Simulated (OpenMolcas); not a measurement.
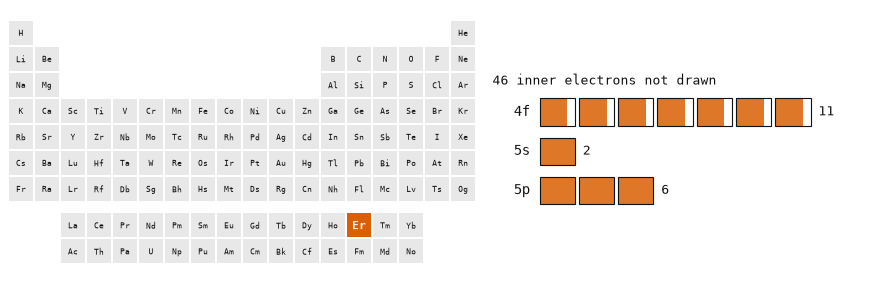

*Left, the place of erbium in the periodic table; right, the outer shells of the leading configuration of the lowest level: a box for each of the 2l + 1 orbitals, shaded by the share of the shell that is filled, with the electron count at the right.*

# Er³⁺: multiconfigurational calculation (part 1 of 2)

Er³⁺, among 6 point charges of −1 e at 3.03 Å, octahedron (Oh), whose field is part of the energies. Computed at this level: state-averaged CASSCF, active space 11 electrons in the shell 4f, basis ANO-RCC-VTZP, DKH2 scalar Hamiltonian, spin-orbit coupling by RASSI with atomic mean-field integrals (OpenMolcas).

### Results in brief

- outcome: converged
- energy of the lowest spin-free term: −13076.10338 hartree
- energy of the lowest spin-orbit level: −13076.13992 hartree
- largest spread among components of a term: 0.0 cm⁻¹
- hardware: 1 thread of Intel Xeon (Granite Rapids), 12 GiB of memory available, shared host
- wall time: 21 s

### Remarks

Without dynamic correlation the splittings between terms come out too large, often by 20 to 50 %. Caveats: high states of lower spin left out of the spin-orbit mixing; point charges have no covalency; spin-free states above about 45,000 cm⁻¹ are left out of the spin-orbit step.

### The input
```
&GATEWAY
Coord
1

Er 0.0 0.0 0.0
Basis=ANO-RCC-VTZP
Group=XYZ
NoMove
AngMom=0.0 0.0 0.0
AMFI
XField
3 Angstrom 0
3.030000 0.000000 0.000000 -1.000000
0.000000 3.030000 0.000000 -1.000000
0.000000 0.000000 3.030000 -1.000000
&SEWARD
&RASSCF
FileOrb=start.orb
Symmetry=2
Spin=4
nActEl=11 0 0
Inactive=15 12
Ras2=0 7
CIRoot=35 35 1
SDav=35
CIMx=300
Iter=120 100
PrWF=0.3
OrbListing=Nothing
MaxOrb=0
>>> COPY $Project.JobIph JOB001
&RASSCF
FileOrb=start.orb
Symmetry=2
Spin=2
nActEl=11 0 0
Inactive=15 12
Ras2=0 7
CIRoot=112 112 1
SDav=112
CIMx=300
Iter=120 100
PrWF=0.3
OrbListing=Nothing
MaxOrb=0
CIOnly
>>> COPY $Project.JobIph JOB002
&RASSI
NrOfJobIphs=2 30 56
1 2 3 4 5 6 7 8 9 10 11 12 13 14 15 16 17 18 19 20 21 22 23 24 25 26 27
28 29 30
1 2 3 4 5 6 7 8 9 10 11 12 13 14 15 16 17 18 19 20 21 22 23 24 25 26 27
28 29 30 31 32 33 34 35 36 37 38 39 40 41 42 43 44 45 46 47 48 49 50 51
52 53 54 55 56
IphNames
JOB001
JOB002
EJob
SpinOrbit
DIPRint=1.0
SOCoupling=1000.0
Subsets=2
Property=9
'ANGMOM' 1 'ANGMOM' 2 'ANGMOM' 3 'MLTPL  1' 1 'MLTPL  1' 2 'MLTPL  1' 3
'AMFI' 1 'AMFI' 2 'AMFI' 3
SOProperty=3
'ANGMOM' 1 'ANGMOM' 2 'ANGMOM' 3
```

The file start.orb holds starting orbitals from an earlier step. A driver script formed the levels outside the program, from RASSI's spin-orbit matrix and the active-space energies, averaged over the components of each term or state.

Launched with:
```bash
OMP_NUM_THREADS=1 MOLCAS_MEM=2252 MOLCAS_PROJECT=a pymolcas a.inp > a.log  # once for each step of the input, in one work folder
```

### The program's output (extracts)
```
--- SEWARD ---
Basis set label: ER.ANO-RCC...8S7P5D3F2G1H.

      Electronic valence basis set:
      ------------------
      Associated Effective Charge  68.000000 au
      Associated Actual Charge     68.000000 au
      Nuclear Model: Point charge

      Shell  nPrim  nBasis  Cartesian Spherical Contaminant
         s      25       8        X
         p      22       7        X
         d      15       5                 X
         f      11       3                 X
         g       4       2                 X
         h       2       1                 X
                  Relativistic Douglas-Kroll-Hess integrals:
                    - DKH order of Hamiltonian: 2
                    - DKH order of Properties : 0
                  Atomic mean-field integrals
--- RASSCF ---
Wave function specifications:
      -----------------------------

      Number of closed shell electrons          54
      Number of electrons in active shells      11
      Max number of holes in RAS1 space          0
      Max nr of electrons in RAS3 space          0
      Number of inactive orbitals               27
      Number of active orbitals                  7
      Number of secondary orbitals              70
      Spin quantum number                      1.5
      State symmetry                             2
Orbital specifications:
      -----------------------

      Symmetry species                           1   2
                                                ag  au
      Frozen orbitals                            0   0
      Inactive orbitals                         15  12
      Active orbitals                            0   7
      RAS1 orbitals                              0   0
      RAS2 orbitals                              0   7
      RAS3 orbitals                              0   0
      Secondary orbitals                        36  34
      Deleted orbitals                           0   0
      Number of basis functions                 51  53
      Number of CSFs                            35
      Number of root(s) required                35
      Iter CI   SX   CI       RASSCF       Energy    max ROT     max BLB   max BLB  Level Ln srch  Step   QN
          iter iter root      energy       change     param      element    value   shift minimum  type update
 Nr of preliminary CI iterations:   1
      Total energies have been shifted. Add               -13000.00 au
        1   1   11    0   -75.85544934    0.00E+00  -7.31E-02   16  32 2  3.66E-01*  0.00   0.00    SX    NO
        2   1   12    0   -75.88704537   -3.16E-02* -7.48E-02   14  30 2 -3.68E-01*  0.00   0.00    SX    NO
        3   1   11    0   -75.84625028    4.08E-02* -7.79E-02   14  30 2  4.44E-01*  0.00   0.00    SX    NO
        4   1   12    0   -75.83945416    6.80E-03*  8.30E-02   14  30 2 -4.26E-01*  0.00   0.00    SX    NO
        5   1   10    0   -75.79940109    4.01E-02*  4.43E-02   14  30 2  5.02E-01*  0.00   0.48    SX   YES
        6   1   10    0   -76.01896269   -2.20E-01*  2.95E-03   14  37 2  2.92E-02*  0.00   0.96    QN   YES
        7   1    9    0   -76.01985785   -8.95E-04* -8.20E-04   14  30 2  3.16E-03*  0.00   1.04    QN   YES
        8   1    8    0   -76.01988181   -2.40E-05* -1.15E-04   15  18 1 -7.20E-04*  0.00   0.97    QN   YES
        9   1    7    0   -76.01988255   -7.36E-07* -1.46E-05   12  25 2 -1.14E-04*  0.00   0.91    QN   YES
       10   1    4    0   -76.01988256   -1.27E-08*  8.81E-07    9  18 1  6.37E-06   0.00   1.02    QN   YES
       11   1    2    0   -76.01988256   -3.46E-11  -7.47E-08   15  16 1 -3.93E-07   0.00   1.02    QN   YES
      Convergence after 11 iterations
       12   1    2    0   -76.01988256   -2.36E-11  -7.47E-08   15  16 1 -4.61E-08   0.00   1.02    QN   YES
      Natural orbitals and occupation numbers for root  1
      sym 2:   1.793145   1.503329   1.565623   1.503329   1.565623   1.503329   1.565623
      Natural orbitals and occupation numbers for root  2
      sym 2:   1.785596   1.715050   1.988749   1.575285   1.216694   1.288398   1.430228
      Natural orbitals and occupation numbers for root  3
      sym 2:   1.572377   1.941569   1.182415   1.820687   1.475096   1.628576   1.379279
::    RASSCF root number  1 Total energy: -13076.10337699
::    RASSCF root number  2 Total energy: -13076.10335244
::    RASSCF root number  3 Total energy: -13076.10335244
::    RASSCF root number  4 Total energy: -13076.10335244
::    RASSCF root number  5 Total energy: -13076.10332968
::    RASSCF root number  6 Total energy: -13076.10332968
::    RASSCF root number  7 Total energy: -13076.10332968
::    RASSCF root number  8 Total energy: -13076.10319514
::    RASSCF root number  9 Total energy: -13076.10318526
::    RASSCF root number 10 Total energy: -13076.10318526
::    RASSCF root number 11 Total energy: -13076.10318526
::    RASSCF root number 12 Total energy: -13076.10318120
::    RASSCF root number 13 Total energy: -13076.10318120
::    RASSCF root number 14 Total energy: -13076.02005071
::    RASSCF root number 15 Total energy: -13076.01991660
::    RASSCF root number 16 Total energy: -13076.01991660
::    RASSCF root number 17 Total energy: -13076.01991660
::    RASSCF root number 18 Total energy: -13076.01988391
::    RASSCF root number 19 Total energy: -13076.01979252
::    RASSCF root number 20 Total energy: -13076.01979252
::    RASSCF root number 21 Total energy: -13076.01979252
::    RASSCF root number 22 Total energy: -13075.97245109
::    RASSCF root number 23 Total energy: -13075.97233577
::    RASSCF root number 24 Total energy: -13075.97233577
::    RASSCF root number 25 Total energy: -13075.97233577
::    RASSCF root number 26 Total energy: -13075.97225257
::    RASSCF root number 27 Total energy: -13075.97225257
::    RASSCF root number 28 Total energy: -13075.97203898
::    RASSCF root number 29 Total energy: -13075.97203898
::    RASSCF root number 30 Total energy: -13075.97203898
--- RASSCF ---
Wave function specifications:
      -----------------------------

      Number of closed shell electrons          54
      Number of electrons in active shells      11
      Max number of holes in RAS1 space          0
      Max nr of electrons in RAS3 space          0
      Number of inactive orbitals               27
      Number of active orbitals                  7
      Number of secondary orbitals              70
      Spin quantum number                      0.5
      State symmetry                             2
Orbital specifications:
      -----------------------

      Symmetry species                           1   2
                                                ag  au
      Frozen orbitals                            0   0
      Inactive orbitals                         15  12
      Active orbitals                            0   7
      RAS1 orbitals                              0   0
      RAS2 orbitals                              0   7
      RAS3 orbitals                              0   0
      Secondary orbitals                        36  34
      Deleted orbitals                           0   0
      Number of basis functions                 51  53
      Number of CSFs                           112
      Number of root(s) required               112
      Iter CI   SX   CI       RASSCF       Energy    max ROT     max BLB   max BLB  Level Ln srch  Step   QN
          iter iter root      energy       change     param      element    value   shift minimum  type update
 Nr of preliminary CI iterations:   1
        1   1    0    0-13075.89384722    0.00E+00   0.00E+00   17  33 2 -1.10E-02*  0.00   0.00    SX    NO
      Natural orbitals and occupation numbers for root  1
      sym 2:   1.599114   1.527277   1.556029   1.602427   1.574670   1.561320   1.579162
      Natural orbitals and occupation numbers for root  2
      sym 2:   1.524661   1.560702   1.599228   1.555212   1.592138   1.584994   1.583064
      Natural orbitals and occupation numbers for root  3
      sym 2:   1.524696   1.598054   1.583515   1.556250   1.582141   1.595341   1.560003
::    RASSCF root number  1 Total energy: -13076.02125250
::    RASSCF root number  2 Total energy: -13076.02125250
::    RASSCF root number  3 Total energy: -13076.02125250
::    RASSCF root number  4 Total energy: -13076.02124284
::    RASSCF root number  5 Total energy: -13076.02124284
::    RASSCF root number  6 Total energy: -13076.02124284
::    RASSCF root number  7 Total energy: -13076.02122616
::    RASSCF root number  8 Total energy: -13076.02122616
::    RASSCF root number  9 Total energy: -13076.02122208
::    RASSCF root number 10 Total energy: -13076.02122208
::    RASSCF root number 11 Total energy: -13076.02122208
::    RASSCF root number 12 Total energy: -13075.99408436
::    RASSCF root number 13 Total energy: -13075.99406481
::    RASSCF root number 14 Total energy: -13075.99406481
::    RASSCF root number 15 Total energy: -13075.99406481
::    RASSCF root number 16 Total energy: -13075.99405140
::    RASSCF root number 17 Total energy: -13075.99405140
::    RASSCF root number 18 Total energy: -13075.99400535
::    RASSCF root number 19 Total energy: -13075.99400535
::    RASSCF root number 20 Total energy: -13075.99400535
::    RASSCF root number 21 Total energy: -13075.97960457
::    RASSCF root number 22 Total energy: -13075.97960457
::    RASSCF root number 23 Total energy: -13075.97960457
::    RASSCF root number 24 Total energy: -13075.97956834
::    RASSCF root number 25 Total energy: -13075.97956834
::    RASSCF root number 26 Total energy: -13075.97954595
::    RASSCF root number 27 Total energy: -13075.97954595
::    RASSCF root number 28 Total energy: -13075.97954595
::    RASSCF root number 29 Total energy: -13075.97950585
::    RASSCF root number 30 Total energy: -13075.97938785
```

(Continued in part 2.)
